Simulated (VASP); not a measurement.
# NbC (Niobocarbide): structure and properties in VASP, part 4 of 4

Aim: relax NbC (Niobocarbide), then compute properties on the relaxed cell. The start is a cell from a database of measured crystal structures.

VASP 6.6.1; PBEsol with D3(BJ); plane waves and PAW (Nb_sv, C).

Still holding for the runs below: This run has no spin polarisation. Its electron count is odd, so without a moment it is a metal by construction. The k-mesh is coarse for a metal.

So far. Step 11 (Volume scan with PBEsol + D3(BJ) (run 4)): The pressure falls from 7.01 to -0.06 GPa, so it vanishes between these two volumes.

**12. Volume scan with PBEsol + D3(BJ) (run 5)**

Contents of INCAR:

```
SYSTEM = NbC
PREC = Accurate
ENCUT = 520
EDIFF = 1E-06
NELM = 100
ISMEAR = 0
SIGMA = 0.05
LREAL = .FALSE.
ALGO = Normal
GGA = PS
IVDW = 12
NBANDS = 14
LASPH = .TRUE.
LORBIT = 11
LWAVE = .FALSE.
LCHARG = .FALSE.
KPAR = 2
ISIF = 2
```

Contents of POSCAR:

```
NbC
1.0
    0.0000000000      2.2228002566      2.2228002566
    2.2228002566      0.0000000000      2.2228002566
    2.2228002566      2.2228002566      0.0000000000
Nb C
1 1
Direct
    0.0000000000      0.0000000000      0.0000000000
    0.5000000000      0.5000000000      0.5000000000
```

Contents of KPOINTS:

```
Automatic mesh
0
Gamma
9 9 9
0 0 0
```

The projector-augmented-wave data sets are Nb_sv and C (PBE family, release 64).

On the command line:

```console
$ mpirun -np 2 vasp_std
```

The log of the run:

```text
[... set-up lines as in an earlier step ...]
 entering main loop
       N       E                     dE             d eps       ncg     rms          rms(c)
DAV:   1     0.138472867184E+03    0.13847E+03   -0.90998E+03   988   0.122E+03
DAV:   2    -0.186526841910E+02   -0.15713E+03   -0.14900E+03  1166   0.429E+02
DAV:   3    -0.250664367318E+02   -0.64138E+01   -0.62968E+01  1412   0.740E+01
DAV:   4    -0.254395743097E+02   -0.37314E+00   -0.37267E+00  1338   0.177E+01
[...]
DAV:  11    -0.218447569282E+02    0.10787E-04   -0.10051E-04  1388   0.114E-01    0.163E-02
DAV:  12    -0.218447555314E+02    0.13968E-05   -0.49283E-06  1248   0.273E-02    0.332E-03
DAV:  13    -0.218447554868E+02    0.44594E-07   -0.22089E-07   748   0.514E-03
   1 F= -.22782774E+02 E0= -.22780909E+02  d E =-.373073E-02
```

Wall time 3.2 s (2 MPI ranks of Intel Xeon 6975P-C (Granite Rapids), shared host); peak memory 0.28 GiB.

Parts of OUTCAR (step 12):

```text
 Edisp (eV)   -0.93802

  Total      -0.88294    -0.88294    -0.88294     0.00000     0.00000     0.00000
  in kB     -64.40360   -64.40360   -64.40360     0.00000     0.00000     0.00000
  external pressure =      -64.40 kB  Pullay stress =        0.00 kB

 POSITION                                       TOTAL-FORCE (eV/Angst)
 -----------------------------------------------------------------------------------
      0.00000      0.00000      0.00000         0.000000      0.000000      0.000000
      2.22280      2.22280      2.22280        -0.000000     -0.000000     -0.000000
 -----------------------------------------------------------------------------------
    total drift:                                0.000000     -0.000000     -0.000000

  FREE ENERGIE OF THE ION-ELECTRON SYSTEM (eV)
  ---------------------------------------------------
  free  energy   TOTEN  =       -22.7827740097 eV

  energy  without entropy=      -22.7790432806  energy(sigma->0) =      -22.78090865

[... 1 part as in an earlier step ...]

[... 2 further parts left out ...]
[key lines of the parts left out:]
E-fermi :  12.6699
```

The pressure falls from -0.06 to -6.44 GPa.

The run ends at a pressure of -6.44 GPa.

**13. Volume scan with PBEsol + D3(BJ) (run 6)**

INCAR is that of step 12.

Contents of POSCAR:

```
NbC
1.0
    0.0000000000      2.2372344289      2.2372344289
    2.2372344289      0.0000000000      2.2372344289
    2.2372344289      2.2372344289      0.0000000000
Nb C
1 1
Direct
    0.0000000000      0.0000000000      0.0000000000
    0.5000000000      0.5000000000      0.5000000000
```

KPOINTS is that of step 12.

On the command line:

```console
$ mpirun -np 2 vasp_std
```

The log of the run:

```text
[... set-up lines as in an earlier step ...]
 entering main loop
       N       E                     dE             d eps       ncg     rms          rms(c)
DAV:   1     0.137126073279E+03    0.13713E+03   -0.91514E+03   980   0.122E+03
DAV:   2    -0.180290381302E+02   -0.15516E+03   -0.14709E+03  1112   0.421E+02
DAV:   3    -0.250525625951E+02   -0.70235E+01   -0.67810E+01  1446   0.754E+01
DAV:   4    -0.254424592190E+02   -0.38990E+00   -0.38948E+00  1342   0.179E+01
[...]
DAV:  11    -0.218384001657E+02    0.11730E-04   -0.98683E-05  1484   0.104E-01    0.170E-02
DAV:  12    -0.218383990867E+02    0.10791E-05   -0.46190E-06  1158   0.257E-02    0.516E-03
DAV:  13    -0.218383988407E+02    0.24598E-06   -0.39617E-07   772   0.711E-03
   1 F= -.22758012E+02 E0= -.22756091E+02  d E =-.384203E-02
```

Wall time 3 s (2 MPI ranks); peak memory 0.28 GiB; 4.9 s of CPU time.

From OUTCAR (step 13):

```text
 Edisp (eV)   -0.91961

  Total      -1.70462    -1.70462    -1.70462    -0.00000     0.00000     0.00000
  in kB    -121.94797  -121.94797  -121.94797    -0.00000     0.00000     0.00000
  external pressure =     -121.95 kB  Pullay stress =        0.00 kB

 POSITION                                       TOTAL-FORCE (eV/Angst)
 -----------------------------------------------------------------------------------
      0.00000      0.00000      0.00000        -0.000000      0.000000      0.000000
      2.23723      2.23723      2.23723         0.000000     -0.000000      0.000000
 -----------------------------------------------------------------------------------
    total drift:                                0.000000     -0.000000     -0.000000

  FREE ENERGIE OF THE ION-ELECTRON SYSTEM (eV)
  ---------------------------------------------------
  free  energy   TOTEN  =       -22.7580117318 eV

  energy  without entropy=      -22.7541697041  energy(sigma->0) =      -22.75609072

[... 1 part as in an earlier step ...]

[... 2 further parts left out ...]
[key lines of the parts left out:]
E-fermi :  12.3840
```

The pressure falls from -6.44 to -12.19 GPa.

The run ends at a pressure of -12.19 GPa.

**14. Volume scan with PBEsol + D3(BJ) (run 7)**

A prediction first. A parabola through the 6 pressures of evenly scaled cells so far, P = -0.08 -336.8 t +720 t² GPa with t = ln(V/V₁) and V₁ the volume at scale 1, gives -17.25 GPa at t = +0.0583.

INCAR is that of step 13.

Contents of POSCAR:

```
NbC
1.0
    0.0000000000      2.2514847140      2.2514847140
    2.2514847140      0.0000000000      2.2514847140
    2.2514847140      2.2514847140      0.0000000000
Nb C
1 1
Direct
    0.0000000000      0.0000000000      0.0000000000
    0.5000000000      0.5000000000      0.5000000000
```

KPOINTS is that of step 13.

On the command line:

```console
$ mpirun -np 2 vasp_std
```

The log of the run:

```text
[... set-up lines as in an earlier step ...]
 entering main loop
       N       E                     dE             d eps       ncg     rms          rms(c)
DAV:   1     0.141216065337E+03    0.14122E+03   -0.89919E+03   980   0.121E+03
DAV:   2    -0.176574484289E+02   -0.15887E+03   -0.15159E+03  1136   0.426E+02
DAV:   3    -0.250076131453E+02   -0.73502E+01   -0.71417E+01  1418   0.776E+01
DAV:   4    -0.254370247719E+02   -0.42941E+00   -0.42872E+00  1378   0.187E+01
[...]
DAV:  10    -0.218167254906E+02    0.54298E-04   -0.24066E-03  1276   0.502E-01    0.484E-02
DAV:  11    -0.218167121320E+02    0.13359E-04   -0.13623E-04  1530   0.116E-01    0.186E-02
DAV:  12    -0.218167112359E+02    0.89612E-06   -0.51926E-06  1198   0.263E-02
   1 F= -.22718592E+02 E0= -.22716626E+02  d E =-.393310E-02
```

It took 3 s on 2 MPI ranks; peak memory 0.28 GiB; 4.8 s of CPU time.

From OUTCAR (step 14):

```text
 Edisp (eV)   -0.90188

  Total      -2.48134    -2.48134    -2.48134     0.00000    -0.00000     0.00000
  in kB    -174.16437  -174.16437  -174.16437     0.00000    -0.00000     0.00000
  external pressure =     -174.16 kB  Pullay stress =        0.00 kB

 POSITION                                       TOTAL-FORCE (eV/Angst)
 -----------------------------------------------------------------------------------
      0.00000      0.00000      0.00000         0.000000      0.000000      0.000000
      2.25148      2.25148      2.25148        -0.000000      0.000000     -0.000000
 -----------------------------------------------------------------------------------
    total drift:                                0.000000     -0.000000     -0.000000

  FREE ENERGIE OF THE ION-ELECTRON SYSTEM (eV)
  ---------------------------------------------------
  free  energy   TOTEN  =       -22.7185921264 eV

  energy  without entropy=      -22.7146590224  energy(sigma->0) =      -22.71662557

[... 1 part as in an earlier step ...]

[... 2 further parts left out ...]
[key lines of the parts left out:]
E-fermi :  12.1073
```

The pressure falls from -12.19 to -17.42 GPa. The parabola predicted -17.25 GPa, +0.16 GPa off.

**15. Side by side**

Times are for 2 MPI ranks of Intel Xeon 6975P-C (Granite Rapids), shared host. The runs compared:

| no. | volume scale | energy above the lowest point (meV/atom) | pressure (GPa) | time | memory (GiB) |
| --- | --- | --- | --- | --- | --- |
| 1 | 0.94 | 45.38 | 23.54 | 3.2 s | 0.28 |
| 2 | 0.96 | 19.53 | 14.84 | 3 s | 0.27 |
| 3 | 0.98 | 4.77 | 7.011 | 3.2 s | 0.27 |
| 4 | 1 | 0 | -0.05884 | 3.2 s | 0.28 |
| 5 | 1.02 | 4.28 | -6.440 | 3.2 s | 0.28 |
| 6 | 1.04 | 16.69 | -12.19 | 3 s | 0.28 |
| 7 | 1.06 | 36.42 | -17.42 | 3 s | 0.28 |

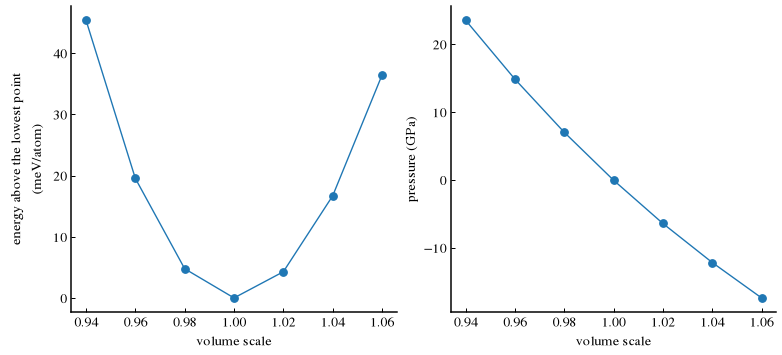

The series as plots.

**16. Fit for PBEsol + D3(BJ)**

This step: Birch-Murnaghan fit, PBEsol with D3(BJ); plane waves and PAW (VASP 6.6.1).

No new run; the numbers come from the runs before.

This step gave:

| Property | Result |
| --- | --- |
| pressure derivative of the bulk modulus | 4.161 |
| r.m.s. error of the fit | 6.26e-6 eV/atom |
| minimum inside the sampled range | yes |
| bulk modulus | 335.0 GPa |
| equilibrium volume of the fit | 10.77 Å³/atom |

Table of energy above the fitted minimum by volume:

```
volume (Å³/atom)  energy above the fitted minimum (eV/atom)
          10.121                                     0.0454
          10.336                                     0.0195
          10.552                                    0.00476
          10.767                                    -1.2e-5
          10.982                                    0.00427
          11.198                                     0.0167
          11.413                                     0.0364
```

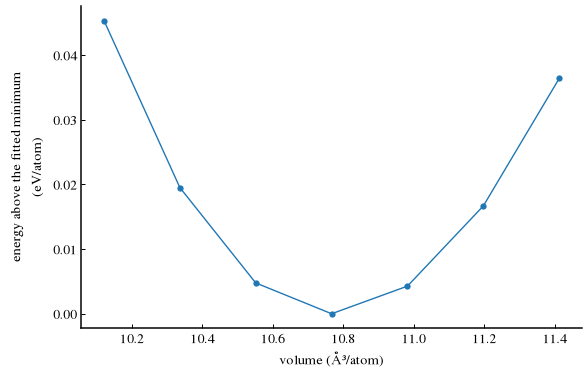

Energy above the fitted minimum against volume.

The fitted volume lies +0.02 % from the relaxed one.

**17. Results**

```yaml
relaxed_volume: 10.77 Å³/atom
relaxed_conventional_cell_a_b_c: 4.416, 4.416, 4.416 Å
space_group_after_relaxing_within_0p02_a: Fm-3m (No. 225)
band_gap: none, a metal
dos_at_the_fermi_level: 0.705 states/eV/cell
highest_zone_centre_mode: 567 cm⁻¹
bulk_modulus_from_the_fit: 335 GPa
volume_from_the_fit: 10.8 Å³/atom
```

What this shows: With PBEsol + D3(BJ), NbC (Niobocarbide) relaxes to 10.77 Å³/atom in space group Fm-3m (held by the symmetry of the run), comes out as a metal and has a bulk modulus of 335 GPa. Against the listed cell the volume lies -3.5 %. Band structure (PBEsol + D3(BJ)): Of the bands kept, 3 cross the Fermi level on this path. Zone-centre phonons (PBEsol + D3(BJ)): The highest mode in this list at Γ, 566.7 cm⁻¹, is mostly motion of C (89 % of the kinetic energy). Spin-orbit coupling is left out; it would split some degenerate bands. The k-sampling is coarse for a metal, so the Fermi level, pressures and the shape of the cell carry errors. With an odd electron count and no spin the cell is a metal by construction. Modes at Γ alone can't show that the crystal is stable at other wave vectors. No search among competing phases was made, and a listed structure need not be the one stable at ambient conditions. All values are for a static lattice at zero temperature.

[Lines on the potential files, build, host, timing and source positions are cut from VASP's logs without a mark.]

[Logs are printed without paths, hosts, clocks, repeated set-up lines and the standing remarks that a program may print on its own settings, such as how far it seeks lower states.]

[Hosts, paths, dates, database ids (printed as entryN), source tags and the programs' standing remarks are cut or masked in the printed files.]

[A measured line is paired with the nearest computed mode of its activity, which favours agreement.]

[In band tables of VASP the shares of atoms and orbitals are scaled to a sum of 1 inside the atoms' spheres.]
